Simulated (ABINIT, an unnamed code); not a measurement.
## LiTaO3 (R3c): G0W0 with ABINIT, start to end

Wanted: ground state, empty states, screening and self-energy for LiTaO3 (R3c).

Method: LDA and many-body steps on it, plane waves, in ABINIT 10.8.3.

### Step 1. Set-up

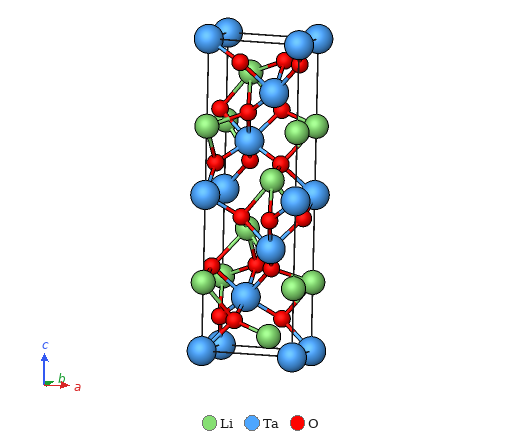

The starting structure, seen slightly off an axis (lithium green, tantalum blue, oxygen red). This picture shows the conventional cell, with its axes. Bonds to atoms that aren't drawn are left out. Some periodic images of atoms are drawn too.

The cell and positions come from the Crystallography Open Database and are kept as given unless a step says otherwise. Spin-orbit coupling is left out unless a step names it.

### Step 2. Ground state

This step: ABINIT 10.8.3; DFT, LDA, plane waves, norm-conserving pseudopotentials.

The ground-state density comes first.

File run.abi:

```
acell 3*1.0 Angstrom
rprim 
  2.576999999999 1.487831643701 4.594333333300
  -2.576999999999 1.487831643701 4.594333333300
  -0.000000000000 -2.975663287402 4.594333333300
ntypat 3
znucl 3 73 8
natom 10
typat 1 1 2 2 3 3 3 3 3 3
xred 
  0.280800000000 0.280800000000 0.280800000000
  0.780800000000 0.780800000000 0.780800000000
  0.000900000000 0.000900000000 0.000900000000
  0.500900000000 0.500900000000 0.500900000000
  0.119270000000 0.363700000000 0.726430000000
  0.726430000000 0.119270000000 0.363700000000
  0.363700000000 0.726430000000 0.119270000000
  0.226430000000 0.863700000000 0.619270000000
  0.863700000000 0.619270000000 0.226430000000
  0.619270000000 0.226430000000 0.863700000000
pp_dirpath "pseudos"
pseudos "Li.upf, Ta.upf, O.upf"
ecut 36
ngkpt 6 6 6
nshiftk 1
shiftk 0 0 0
kptopt 1
chksymbreak 0
nband 43
occopt 1
tolvrs 1e-10
nstep 60
prtwf 0
optforces 0
optstress 0
indata_prefix "in"
outdata_prefix "out"
tmpdata_prefix "tmp"
```

Started as:

```sh
> OMP_NUM_THREADS=1 mpirun -n 16 abinit run.abi > log
```

Numbers of over 12 decimals in the logs are rounded to 6 here.

The program printed:

```text
.Version 10.8.3 of ABINIT. v10.8.2 released Aug 2026.

 Symmetries : space group R3 c (#161); Bravais hR (rhombohedral)
================================================================================
 Values of the parameters that define the memory need of the present run
     intxc =       0    ionmov =       0      iscf =       7    lmnmax =       8
     lnmax =       8     mgfft =      60  mpssoang =       4    mqgrid =    3001
     natom =      10  nloc_mem =       1    nspden =       1   nspinor =       1
    nsppol =       1      nsym =       6    n1xccc =    2501    ntypat =       3
    occopt =       1   xclevel =       1
-    mband =          43        mffmem =           1         mkmem =           2
       mpw =        7382          nfft =      216000          nkpt =          32
================================================================================
  Rough estimation (10% accuracy) of disk space for files :
================================================================================

--------------------------------------------------------------------------------
------------- Echo of variables that govern the present computation ------------
--------------------------------------------------------------------------------
 -outvars: echo values of preprocessed input variables --------
            acell      1.8897261259E+00  1.8897261259E+00  1.8897261259E+00 Bohr

      chksymbreak           0
             ecut      3.60000000E+01 Hartree
-          fftalg         312

              ixc       -1012
              kpt      0.00000000E+00  0.00000000E+00  0.00000000E+00
                       1.66666667E-01  0.00000000E+00  0.00000000E+00
                       3.33333333E-01  0.00000000E+00  0.00000000E+00
                       5.00000000E-01  0.00000000E+00  0.00000000E+00
                       1.66666667E-01  1.66666667E-01  0.00000000E+00
                       3.33333333E-01  1.66666667E-01  0.00000000E+00
                       5.00000000E-01  1.66666667E-01  0.00000000E+00
                      -3.33333333E-01  1.66666667E-01  0.00000000E+00
                      -1.66666667E-01  1.66666667E-01  0.00000000E+00
   [... 21 further rows ...]
                      -3.33333333E-01  5.00000000E-01  3.33333333E-01
                       5.00000000E-01  5.00000000E-01  5.00000000E-01
         kptrlatt        6    0    0      0    6    0      0    0    6
          kptrlen      5.84378907E+01
P           mkmem           2
            natom          10
            nband          43
            ngfft          60      60      60
             nkpt          32
            nstep          60
             nsym           6
           ntypat           3
              occ      2.000000  2.000000  2.000000  2.000000  2.000000  2.000000
                       2.000000  2.000000  2.000000  2.000000  2.000000  2.000000
                       2.000000  2.000000  2.000000  2.000000  2.000000  2.000000
                       2.000000  2.000000  2.000000  2.000000  2.000000  2.000000
                       2.000000  2.000000  2.000000  2.000000  2.000000  2.000000
                       2.000000  2.000000  2.000000  2.000000  0.000000  0.000000
                       0.000000  0.000000  0.000000  0.000000  0.000000  0.000000
                       0.000000
        optforces           0
        optstress           0
            prtwf           0
            rprim      2.5770000000E+00  1.4878316437E+00  4.5943333333E+00
[...]
spgroup         161

           tolvrs      1.00000000E-10

             xred      2.8080000000E-01  2.8080000000E-01  2.8080000000E-01
[...]
znucl        3.00000   73.00000    8.00000

================================================================================

 chkinp: Checking input parameters for consistency.

================================================================================
== DATASET  1 ==================================================================
-   mpi_nproc: 16, omp_nthreads: 1 (-1 if OMP is not activated)

--- !DatasetInfo
iteration_state: {dtset: 1, }
dimensions: {natom: 10, nkpt: 32, mband: 43, nsppol: 1, nspinor: 1, nspden: 1, mpw: 7382, }
cutoff_energies: {ecut:  36.0, pawecutdg:  -1.0, }
electrons: {nelect:   6.80000000E+01, charge:   0.00000000E+00, occopt:   1.00000000E+00, tsmear:   1.00000000E-02, }

 Real(R)+Recip(G) space primitive vectors, cartesian coordinates (Bohr,Bohr^-1):
 R(1)=  4.8698242  2.8115943  8.6820317  G(1)=  0.1026731  0.0592783  0.0383935
 R(2)= -4.8698242  2.8115943  8.6820317  G(2)= -0.1026731  0.0592783  0.0383935
 R(3)=  0.0000000 -5.6231887  8.6820317  G(3)=  0.0000000 -0.1185567  0.0383935
 Unit cell volume ucvol=  7.1324472E+02 bohr^3
 Angles (23,13,12)=  5.61709503E+01  5.61709503E+01  5.61709503E+01 degrees

 getcut: wavevector=  0.0000  0.0000  0.0000  ngfft=  60  60  60
         ecut(hartree)=     36.000   => boxcut(ratio)=   2.14780

--- Pseudopotential description ------------------------------------------------
- Li Generated using ONCVPSP code by D. R. Hamann
-  3.00000   3.00000  180309                  znucl, zion, pspdat
12 -1012 1 -1 1944                            pspcod,pspxc,lmax,lloc,mmax
     nproj     2     2     0     0
  pspatm : epsatm=    2.61415252
         --- l  ekb(1:nproj) -->
[...]
-  8.00000   6.00000  201201                  znucl, zion, pspdat
12 -1012 2 -1 926                             pspcod,pspxc,lmax,lloc,mmax
     nproj     2     2     1     0
  pspatm : epsatm=    6.27558587
         --- l  ekb(1:nproj) -->
[...]
2   -1.033686
 pspatm: atomic psp has been read  and splines computed

   5.86075303E+03                                ecore*ucvol(ha*bohr**3)
--------------------------------------------------------------------------------

_setup2: Arith. and geom. avg. npw (full set) are    7358.431    7358.424

================================================================================

--- !BeginCycle
iteration_state: {dtset: 1, }
solver: {iscf: 7, nstep: 60, nline: 4, wfoptalg: 0, }
tolerances: {tolvrs: 1.00E-10, }

     iter   Etot(hartree)      deltaE(h)  residm     vres2
 ETOT  1  -243.15684239785    -2.432E+02 1.098E-01 4.372E+03
 ETOT  2  -241.55426772413     1.603E+00 4.289E-02 1.190E+04
 ETOT  3  -244.12605123327    -2.572E+00 1.570E-02 2.540E+02
 ETOT  4  -244.14749821106    -2.145E-02 4.051E-03 1.388E+02
 ETOT  5  -244.15503566471    -7.537E-03 4.520E-03 4.401E+01
 ETOT  6  -244.16401073559    -8.975E-03 3.469E-03 1.909E+00
 ETOT  7  -244.16433870280    -3.280E-04 2.088E-03 5.097E-02
 ETOT  8  -244.16434498107    -6.278E-06 3.156E-03 2.703E-03
 ETOT  9  -244.16434525407    -2.730E-07 3.248E-03 3.110E-05
 ETOT 10  -244.16434526019    -6.122E-09 2.858E-03 1.217E-05
 ETOT 11  -244.16434526119    -9.918E-10 5.547E-03 1.312E-07
 ETOT 12  -244.16434526121    -2.407E-11 6.968E-03 2.525E-09
 ETOT 13  -244.16434526120     7.418E-12 2.655E-03 8.532E-12

 At SCF step   13       vres2   =  8.53E-12 < tolvrs=  1.00E-10 =>converged.

--- !ResultsGS
iteration_state: {dtset: 1, }
comment   : Summary of ground state results
lattice_vectors:
- [  4.8698242,   2.8115943,   8.6820317, ]
- [ -4.8698242,   2.8115943,   8.6820317, ]
- [ -0.0000000,  -5.6231887,   8.6820317, ]
lattice_lengths: [  10.34398,   10.34398,   10.34398, ]
lattice_angles: [ 56.171,  56.171,  56.171, ] # degrees, (23, 13, 12)
lattice_volume:   7.1324472E+02
convergence: {deltae:  7.418E-12, res2:  8.532E-12, residm:  2.655E-03, diffor:  0.000E+00, }
etotal    :  -2.44164345E+02
entropy   :   0.00000000E+00
fermie    :   1.43679842E-01
cartesian_stress_tensor: null
pressure_GPa: null
xred      :
- [  2.8080E-01,   2.8080E-01,   2.8080E-01, Li]
- [  7.8080E-01,   7.8080E-01,   7.8080E-01, Li]
- [  9.0000E-04,   9.0000E-04,   9.0000E-04, Ta]
- [  5.0090E-01,   5.0090E-01,   5.0090E-01, Ta]
- [  1.1927E-01,   3.6370E-01,   7.2643E-01,  O]
- [  7.2643E-01,   1.1927E-01,   3.6370E-01,  O]
- [  3.6370E-01,   7.2643E-01,   1.1927E-01,  O]
- [  2.2643E-01,   8.6370E-01,   6.1927E-01,  O]
- [  8.6370E-01,   6.1927E-01,   2.2643E-01,  O]
- [  6.1927E-01,   2.2643E-01,   8.6370E-01,  O]
cartesian_forces: null
force_length_stats: {min: null, max: null, mean: null, }

 Integrated electronic density in atomic spheres:
 ------------------------------------------------
 Atom  Sphere_radius  Integrated_density
[...]
================================================================================

 ----iterations are completed or convergence reached----

 Mean square residual over all n,k,spin=   34.057E-07; max=  26.545E-04
 reduced coordinates (array xred) for   10 atoms
[...]
0.363700000000      0.726430000000      0.119270000000
       0.226430000000      0.863700000000      0.619270000000
       0.863700000000      0.619270000000      0.226430000000
       0.619270000000      0.226430000000      0.863700000000
 rms dE/dt=  0.0000E+00; max dE/dt=  0.0000E+00; dE/dt below (all hartree)
    1       0.000000000000      0.000000000000      0.000000000000
    2       0.000000000000      0.000000000000      0.000000000000
    3       0.000000000000      0.000000000000      0.000000000000
    4       0.000000000000      0.000000000000      0.000000000000
    5       0.000000000000      0.000000000000      0.000000000000
    6       0.000000000000      0.000000000000      0.000000000000
    7       0.000000000000      0.000000000000      0.000000000000
    8       0.000000000000      0.000000000000      0.000000000000
    9       0.000000000000      0.000000000000      0.000000000000
   10       0.000000000000      0.000000000000      0.000000000000

 cartesian coordinates (angstrom) at end:
[...]
6      1.564651     0.176010     5.556387
    7     -0.934755     1.267023     5.556387
    8     -1.642245    -0.220809     7.853553
    9      0.629896     1.532630     7.853553
   10      1.012349    -1.311821     7.853553
 length scales=  1.889726125908  1.889726125908  1.889726125908 bohr
              =  1.000000000000  1.000000000000  1.000000000000 angstroms
 prteigrs : about to open file out_EIG
 Fermi (or HOMO) energy (hartree) =   0.14368   Average Vxc (hartree)=  -0.42595
 Eigenvalues (hartree) for nkpt=  32  k points:
 kpt#   1, nband= 43, wtk=  0.00463, kpt=  0.0000  0.0000  0.0000 (reduced coord)
  -2.31294   -2.31277   -1.37993   -1.37981   -1.08800   -1.08800   -1.08669   -1.08389
  -1.08389   -1.08184   -0.48353   -0.44889   -0.44889   -0.41204   -0.40625   -0.40625
  -0.03240   -0.02895   -0.02895   -0.01644   -0.01644   -0.00594    0.05761    0.05761
   0.06415    0.09527    0.11513    0.11868    0.11868    0.12572    0.12572    0.12960
   0.14291    0.14291    0.28318    0.28318    0.29603    0.35973    0.35973    0.37960
   0.39557    0.47364    0.47811
 prteigrs : prtvol=0 or 1, do not print more k-points.

--- !EnergyTerms
iteration_state     : {dtset: 1, }
comment             : Components of total free energy in Hartree
kinetic             :  1.10746410201865E+02
hartree             :  5.20216444088148E+01
xc                  : -5.73394097965078E+01
Ewald energy        : -1.64799577323242E+02
psp_core            :  8.21702970378498E+00
local_psp           : -1.76926901529435E+02
non_local_psp       : -1.60835409264822E+01
total_energy        : -2.44164345261202E+02
total_energy_eV     : -6.64405030639964E+03
band_energy         : -3.07992116211923E+01

== END DATASET(S) ==============================================================
================================================================================

 -outvars: echo values of variables after computation  --------
           etotal     -2.4416434526E+02
            nband          43
             nkpt          32
          spgroup         161
 [... the other variables as echoed above ...]

 Calculation completed.
```

Run time: 43 s. Hardware: 16 MPI ranks of Arm Neoverse V2, shared host; peak memory 1.9 GiB.

This step gave:

```yaml
total_energy: -6644.0503 eV
gap: 3.796 eV
k_of_the_valence_top: 0.1667, 0.1667, 0.1667
k_of_the_conduction_bottom: 0, 0, 0
least_direct_gap: 3.817 eV
```

The gap is indirect, with the least direct gap 0.02 eV higher.

[end of part 1 of 3]

[Paths, hosts, dates, memory and timing lines, banners, echoed tables and standing remarks are left out of the program output.]

[Logs are printed without paths, hosts, clocks, repeated set-up lines and the standing remarks that a program may print on its own settings, such as how far it seeks lower states.]

[Runs of the session that timed out or met a known fault of the program may be left out.]

[Hosts, paths, dates, database ids (printed as entryN), source tags and the programs' standing remarks are cut or masked in the printed files.]

[G0W0 gaps are taken among the corrected bands and points alone; a level outside them can change the order at an edge.]

[Where the unnamed code stands beside ABINIT at settings called matched, ABINIT's density can come from a denser mesh and the files from another edition; pairs whose starting gaps differed by over 0.03 eV were left out, so agreement reads better than it is.]
